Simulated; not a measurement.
**C₃H₃BClFO₂: one molecule under many settings**

How do the results and run time of C₃H₃BClFO₂ respond when the settings are drawn wide?

The runs use an electronic-structure code, Gaussian basis; the settings change from run to run.

**1. The geometry**

The geometry comes from an earlier relaxation with PBE0-D4 in a triple-zeta def2 set; it is a stationary point, not always the lowest conformer.

SMILES `F[B-]1(Cl)OC=CC=[O+]1`, 11 atoms, charge 0, spin multiplicity 1.

Atoms are counted from 1 here; the program's logs count them from 0.

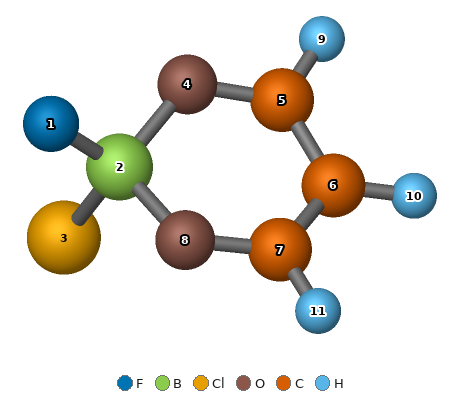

The geometry (colours as in the key); atoms are numbered from 1 in the order of the file.

**2. wB97X/6-31++G****

The input, in.yaml:

```yaml
crystal:
  periodic: [false, false, false]
  atoms:
    - {symbol: F, position_ang: [-1.209520, -2.298003, -0.554607]}
    - {symbol: B, position_ang: [-0.588146, -1.127135, -0.778494]}
    - {symbol: Cl, position_ang: [-0.361490, -0.704368, -2.546062]}
    - {symbol: O, position_ang: [-1.387362, -0.018971, -0.134860]}
    - {symbol: C, position_ang: [-0.810717, 0.967401, 0.424253]}
    - {symbol: C, position_ang: [0.549810, 1.021851, 0.667221]}
    - {symbol: C, position_ang: [1.268273, -0.135369, 0.427049]}
    - {symbol: O, position_ang: [0.776200, -1.166609, -0.131935]}
    - {symbol: H, position_ang: [-1.476357, 1.767683, 0.746196]}
    - {symbol: H, position_ang: [1.001118, 1.873904, 1.150572]}
    - {symbol: H, position_ang: [2.303490, -0.237285, 0.751268]}
basis:
  gaussian: {orbitals: "6-31++G**"}
hamiltonian: {xc: {name: wB97X}}
```

On the command line:

```bash
> dft run in.yaml --threads 4 --pin off --events-out ev --progress --plain --max-ram 11315MiB
```

Output:

```text
Functional definition: wB97X
  name "wB97X"
  cite "Chai & Head-Gordon, J. Chem. Phys. 128, 084106 (2008) doi:10.1063/1.2834918"
  cite "Becke, J. Chem. Phys. 107, 8554 (1997) doi:10.1063/1.475007"
  parameter omega = 0.3/bohr
  parameter cx = 0.157706
  parameter cx1 = 0.726479
  parameter cx2 = 1.04760
  parameter cx3 = -5.70635
  parameter cx4 = 13.2794
  parameter css1 = -4.33879
  parameter css2 = 18.2308
  parameter css3 = -31.7430
  parameter css4 = 17.2901
  parameter cos1 = 2.37031
  parameter cos2 = -11.3995
  parameter cos3 = 6.58405
  parameter cos4 = -3.78132
  # The coefficients of nought are those of the uniform gas.
  exchange = spin_sum(e_x_unif_sr(omega)*poly(b97_u_x, 1 - cx, cx1, cx2, cx3, cx4)) + cx*exact_x_sr(omega)
      + exact_x_lr(omega)
  correlation = spin_sum(e_c_pw_same_spin*poly(b97_u_same, 1, css1, css2, css3, css4))
      + integral(e_c_pw_opposite_spin*poly(b97_u_opposite, 1, cos1, cos2, cos3, cos4))
1646 factors; their error is unknown
400 factors; integrals over basis functions are off by at most 2.3e-5 eV
mean field evaluation 1: about -23165.0461 eV, gradient 5.6e1 eV
mean field evaluation 2: about -23166.4483 eV, gradient 5.4e1 eV
mean field evaluation 4: about -23170.8863 eV, gradient 2.9e0 eV
mean field evaluation 8: about -23170.9024 eV, gradient 5.8e-2 eV
mean field evaluation 16: about -23170.9187 eV, gradient 1.7e-4 eV
mean field -23170.91868801 eV, -851.5155559714 hartree, gradient 7.0e-5 eV, S^2 0.000000; 0 other end points of the search recorded, 0 dependent functions left out
reference -23170.91861524 eV, -851.5155532974 hartree; 34, 34 occupied and 140, 140 virtual orbitals, 1646 factors
Total energy: -23170.91861524 eV, -851.5155532974 hartree
```

It took 8.5 s on 4 threads of Arm Neoverse V2, shared host; peak memory 0.56 GiB.

**3. rPW86-PBE/def2-SVP**

Options: D3(BJ) with three-body dispersion, relativity set to none.

Changes to in.yaml since step 2:

```diff
@@ -15,3 +15,4 @@
 basis:
-  gaussian: {orbitals: "6-31++G**"}
-hamiltonian: {xc: {name: wB97X}}
+  gaussian: {orbitals: def2-SVP}
+hamiltonian: {xc: {name: rPW86-PBE}, dispersion: d3bjatm, pseudopotentials: {relativity: none}}
+output: {forces: true}
```

The command is unchanged.

Output, shortened:

```text
Functional definition: rPW86-PBE
  name "rPW86-PBE"
  cite "Murray, Lee & Langreth, J. Chem. Theory Comput. 5, 2754 (2009) doi:10.1021/ct900365q"
  cite "Perdew, Burke & Ernzerhof, Phys. Rev. Lett. 77, 3865 (1996) doi:10.1103/PhysRevLett.77.3865"
  parent pbe
[...]
1431 factors; their error is unknown
[...]
mean field -23192.34960960 eV, -852.3031278136 hartree, gradient 6.4e-5 eV, S^2 0.000000; 0 other end points of the search recorded, 0 dependent functions left out
[...]
reference -23192.34970654 eV, -852.3031313761 hartree; 34, 34 occupied and 97, 97 virtual orbitals, 1431 factors
Total energy: -23192.64740449 eV, -852.3140715741 hartree
Atom 0 at    -1.209520    -2.298003    -0.554607 Å, force    -0.320860    -0.604428     0.166484 eV/Å
Atom 1 at    -0.588146    -1.127135    -0.778494 Å, force    -0.043051    -0.082065    -0.330439 eV/Å
Atom 2 at    -0.361490    -0.704368    -2.546062 Å, force     0.065784     0.123193    -0.349139 eV/Å
Atom 3 at    -1.387362    -0.018971    -0.134860 Å, force    -0.784663    -0.532789    -0.353665 eV/Å
Atom 4 at    -0.810717     0.967401     0.424253 Å, force    -0.101249     0.615434     0.280808 eV/Å
Atom 5 at     0.549810     1.021851     0.667221 Å, force     0.176171     0.332351     0.071954 eV/Å
Atom 6 at     1.268273    -0.135369     0.427049 Å, force     0.565781     0.261584     0.281735 eV/Å
Atom 7 at     0.776200    -1.166609    -0.131935 Å, force    -0.000276    -0.948879    -0.352625 eV/Å
Atom 8 at    -1.476357     1.767683     0.746196 Å, force    -0.320561     0.423762     0.169756 eV/Å
Atom 9 at     1.001118     1.873904     1.150572 Å, force     0.232718     0.439349     0.244228 eV/Å
Atom 10 at     2.303490    -0.237285     0.751268 Å, force     0.530205    -0.027510     0.170903 eV/Å
Dipole moment:     0.438274     0.828227     0.776174 e Å
```

Run time: 4.3 s. Hardware: 4 threads of Arm Neoverse V2, shared host.

Largest force 1.012 eV/Å, dipole 5.84 D.

**4. revPBE0/def2-SVPD**

This run has coordinates scaled by 1.05, D4 dispersion.

The input, in.yaml:

```yaml
crystal:
  periodic: [false, false, false]
  atoms:
    - {symbol: F, position_ang: [-1.269996, -2.412903, -0.582338]}
    - {symbol: B, position_ang: [-0.617553, -1.183492, -0.817418]}
    - {symbol: Cl, position_ang: [-0.379564, -0.739587, -2.673366]}
    - {symbol: O, position_ang: [-1.456730, -0.019919, -0.141603]}
    - {symbol: C, position_ang: [-0.851252, 1.015771, 0.445465]}
    - {symbol: C, position_ang: [0.577300, 1.072944, 0.700582]}
    - {symbol: C, position_ang: [1.331687, -0.142137, 0.448401]}
    - {symbol: O, position_ang: [0.815010, -1.224940, -0.138532]}
    - {symbol: H, position_ang: [-1.550174, 1.856067, 0.783505]}
    - {symbol: H, position_ang: [1.051174, 1.967599, 1.208101]}
    - {symbol: H, position_ang: [2.418664, -0.249149, 0.788832]}
basis:
  gaussian: {orbitals: def2-SVPD}
hamiltonian: {xc: {name: revPBE0}, dispersion: d4}
```

Same command.

Output, shortened:

```text
Functional definition: revPBE0
  name "revPBE0"
  cite "Zhang & Yang, Phys. Rev. Lett. 80, 890 (1998) doi:10.1103/PhysRevLett.80.890"
  cite "Adamo & Barone, J. Chem. Phys. 110, 6158 (1999) doi:10.1063/1.478522"
  cite "Perdew, Burke & Ernzerhof, Phys. Rev. Lett. 77, 3865 (1996) doi:10.1103/PhysRevLett.77.3865"
[...]
1699 factors; their error is unknown
[...]
mean field -23154.67560444 eV, -850.9186336603 hartree, gradient 7.3e-5 eV, S^2 0.000000; 0 other end points of the search recorded, 0 dependent functions left out
reference -23154.67565350 eV, -850.9186354631 hartree; 34, 34 occupied and 166, 166 virtual orbitals, 1699 factors
Total energy: -23155.38208804 eV, -850.9445964536 hartree
```

Run time: 3.4 s. Hardware: 4 threads of Arm Neoverse V2, shared host; peak memory 0.51 GiB.

**5. HSE06/cc-pVTZ-DK**

Options: atoms shaken by 0.08 Å, D3(BJ) with three-body dispersion, relativity set to none.

The input, in.yaml:

```yaml
crystal:
  periodic: [false, false, false]
  atoms:
    - {symbol: F, position_ang: [-1.279478, -2.290518, -0.575868]}
    - {symbol: B, position_ang: [-0.574945, -1.082260, -0.776028]}
    - {symbol: Cl, position_ang: [-0.388100, -0.844900, -2.560213]}
    - {symbol: O, position_ang: [-1.527790, -0.001029, -0.208310]}
    - {symbol: C, position_ang: [-0.971915, 0.996863, 0.452008]}
    - {symbol: C, position_ang: [0.435867, 1.074175, 0.725740]}
    - {symbol: C, position_ang: [1.390952, -0.286176, 0.375551]}
    - {symbol: O, position_ang: [0.891154, -1.192977, -0.041671]}
    - {symbol: H, position_ang: [-1.565047, 1.727395, 0.757968]}
    - {symbol: H, position_ang: [1.088577, 1.829029, 1.275537]}
    - {symbol: H, position_ang: [2.144579, -0.154725, 0.862357]}
basis:
  gaussian: {orbitals: cc-pVTZ-DK}
hamiltonian: {xc: {name: HSE06}, dispersion: d3bjatm, pseudopotentials: {relativity: none}}
```

The command is unchanged.

Output, shortened:

```text
Functional definition: HSE06
  name "HSE06"
  cite "Heyd, Scuseria & Ernzerhof, J. Chem. Phys. 118, 8207 (2003) doi:10.1063/1.1564060"
  cite "Krukau, Vydrov, Izmaylov & Scuseria, J. Chem. Phys. 125, 224106 (2006) doi:10.1063/1.2404663"
  cite "Heyd & Scuseria, J. Chem. Phys. 120, 7274 (2004) doi:10.1063/1.1668634"
  cite "Ernzerhof & Perdew, J. Chem. Phys. 109, 3313 (1998) doi:10.1063/1.476928"
  cite "Perdew, Burke & Ernzerhof, Phys. Rev. Lett. 77, 3865 (1996) doi:10.1103/PhysRevLett.77.3865"
  parent pbe
[...]
  # The whole range is PBE's own exchange, as in plane waves. The composition of these papers is wPBEh.
[...]
1701 factors; their error is unknown
114 factors; integrals over basis functions are off by at most 2.6e-7 eV
[...]
mean field -23146.70761127 eV, -850.6258153123 hartree, gradient 2.2e-5 eV, S^2 0.000000; 0 other end points of the search recorded, 0 dependent functions left out
reference -23146.70765045 eV, -850.6258167521 hartree; 34, 34 occupied and 252, 252 virtual orbitals, 1701 factors
WARN: the results are in doubt because the basis set is contracted for relativity, which is off
Total energy: -23146.90243339 eV, -850.6329748932 hartree
In doubt: the basis set is contracted for relativity, which is off
```

Run time: 5.5 s. Hardware: 4 threads of Arm Neoverse V2, shared host; peak memory 0.78 GiB.

**6. wB97M-V/aug-cc-pVDZ**

Options: atoms shaken by 0.03 Å, a point charge of 2.00 e beside it.

The input, in.yaml:

```yaml
crystal:
  periodic: [false, false, false]
  atoms:
    - {symbol: F, position_ang: [-1.160523, -2.307228, -0.582722]}
    - {symbol: B, position_ang: [-0.541638, -1.133413, -0.807219]}
    - {symbol: Cl, position_ang: [-0.336843, -0.688836, -2.482184]}
    - {symbol: O, position_ang: [-1.378969, -0.073983, -0.086153]}
    - {symbol: C, position_ang: [-0.801477, 0.964761, 0.401353]}
    - {symbol: C, position_ang: [0.544893, 1.073085, 0.650777]}
    - {symbol: C, position_ang: [1.274785, -0.153536, 0.399676]}
    - {symbol: O, position_ang: [0.723454, -1.115888, -0.114510]}
    - {symbol: H, position_ang: [-1.482731, 1.764512, 0.733458]}
    - {symbol: H, position_ang: [0.988746, 1.873696, 1.197744]}
    - {symbol: H, position_ang: [2.256547, -0.276366, 0.782250]}
basis:
  gaussian: {orbitals: aug-cc-pVDZ, point_charges: [{charge: 2.00, position_ang: [6.385, -0.198, 0.337]}]}
hamiltonian: {xc: {name: wB97M-V}}
output: {forces: true}
```

The command is unchanged.

Output, shortened:

```text
Functional definition: wB97M-V
  name "wB97M-V"
  cite "Mardirossian & Head-Gordon, J. Chem. Phys. 144, 214110 (2016) doi:10.1063/1.4952647"
  cite "Becke, J. Chem. Phys. 107, 8554 (1997) doi:10.1063/1.475007"
  cite "Vydrov & Van Voorhis, J. Chem. Phys. 133, 244103 (2010) doi:10.1063/1.3521275"
  # Of w^i u^j: cxij and so on, Table III.
[...]
  gx(w, u) = 1 - cx + cx01*u + cx10*w
  gss(w, u) = css00 + css04*u^4 + css10*w + css20*w^2 + css43*w^4*u^3
  gos(w, u) = cos00 + cos10*w + (cos20 + cos21*u)*w^2 + (cos60 + cos61*u)*w^6
[...]
      + integral(e_c_pw_mod_opposite_spin*gos(b97_w_opposite, b97_u_opposite)) + vv10(b, c)
1917 factors; their error is unknown
780 factors; integrals over basis functions are off by at most 9.4e-6 eV
[...]
Atom 1 at    -0.541638    -1.133413    -0.807219 Å, force    -2.179359     0.206502     0.795357 eV/Å
Atom 2 at    -0.336843    -0.688836    -2.482184 Å, force     0.375351     0.522616    -1.884730 eV/Å
Atom 3 at    -1.378969    -0.073983    -0.086153 Å, force     0.189442     0.966101    -0.070456 eV/Å
Atom 4 at    -0.801477     0.964761     0.401353 Å, force    -1.832693    -0.001414     0.307826 eV/Å
Atom 5 at     0.544893     1.073085     0.650777 Å, force     2.369337    -2.524739    -0.752503 eV/Å
Atom 6 at     1.274785    -0.153536     0.399676 Å, force    -2.140488     5.020143     1.614634 eV/Å
Atom 7 at     0.723454    -1.115888    -0.114510 Å, force     1.624404    -3.469755    -0.584736 eV/Å
Atom 8 at    -1.482731     1.764512     0.733458 Å, force     0.051494    -0.202270    -0.109214 eV/Å
Atom 9 at     0.988746     1.873696     1.197744 Å, force     0.172413     0.691609     0.195571 eV/Å
Atom 10 at     2.256547    -0.276366     0.782250 Å, force     1.491105    -0.316131     0.458777 eV/Å
Dipole moment:     0.013923     0.831558     0.682869 e Å
```

Run time: 22 s. Hardware: 4 threads of Arm Neoverse V2, shared host; peak memory 1.1 GiB.

Largest force 5.691 eV/Å, dipole 5.17 D.

[end of part 1 of 2]
